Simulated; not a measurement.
# TlNiF₃: exchange against distance

TlNiF₃ (space group Pm3̄m, No. 221), with a = 4.087 Å. The couplings belong to the antiferromagnetic state, computed with PBE+U (a plane-wave cutoff of 420 eV and 4 × 8 × 8 k-points for the magnetic cell of 10 atoms), with U = 6 eV on Ni d; the moments are 1.75 μB on Ni, counted near the atoms alone. They come from small turns of the moments, whose directions were held while everything else could respond. Energies follow E = −Σ J(ij) e(i)·e(j) over all i ≠ j (each pair enters twice) with unit vectors e; J > 0 favours parallel moments.

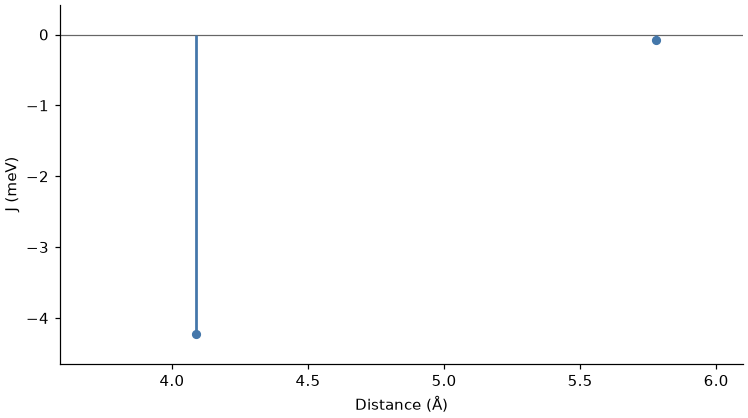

The couplings that matter, and how the neighbours point in this state:

| distance (Å) | parallel neighbours | antiparallel neighbours | J (meV) |
| --- | --- | --- | --- |
| 4.09 | 0 | 6 | −4.22 |
| 5.78 | 12 | 0 | −0.07 |

**What is the strongest coupling?** Pairs Ni–Ni at 4.09 Å (6 neighbours) have the strongest coupling: −4.22 meV, which favours antiparallel moments.

**Add up the couplings of one atom, with a plus sign for parallel and a minus sign for antiparallel neighbours. Which ordering temperature does mean-field theory give?** The sum is 24.5 meV. Mean-field theory for classical spins gives T = 2 × 24.5 meV / (3 k_B) = 189 K. Couplings too weak for the table change this by less than one percent, and fluctuations bring the real transition of such a model lower.

As a check, the couplings were set against total energies of other collinear orders: the costliest of the three lies 51.9 meV a magnetic atom above this state in self-consistent runs, and 50.7 meV by the couplings. In experiment too, the crystal is an antiferromagnet. The cell is a computed one from the Materials Project, not a measured one.

What the underlying runs cost (PBE+U, spin-polarised, TlNiF3, cutoff 420 eV), all on 4 threads of Arm Neoverse V1, shared host:

| run | atoms | k-mesh | wall time |
| --- | --- | --- | --- |
| SCF | 5 | 8×8×8 | 7.1 s |
| SCF | 10 | 8×8×4 | 9.7 s |
| SCF | 10 | 8×4×8 | 9.4 s |
| SCF, exchange couplings and bands, from a saved state | 10 | 4×8×8 | 4.1 min |

Each time is that of one step. Some steps read the files of earlier runs, which need not all be listed here.
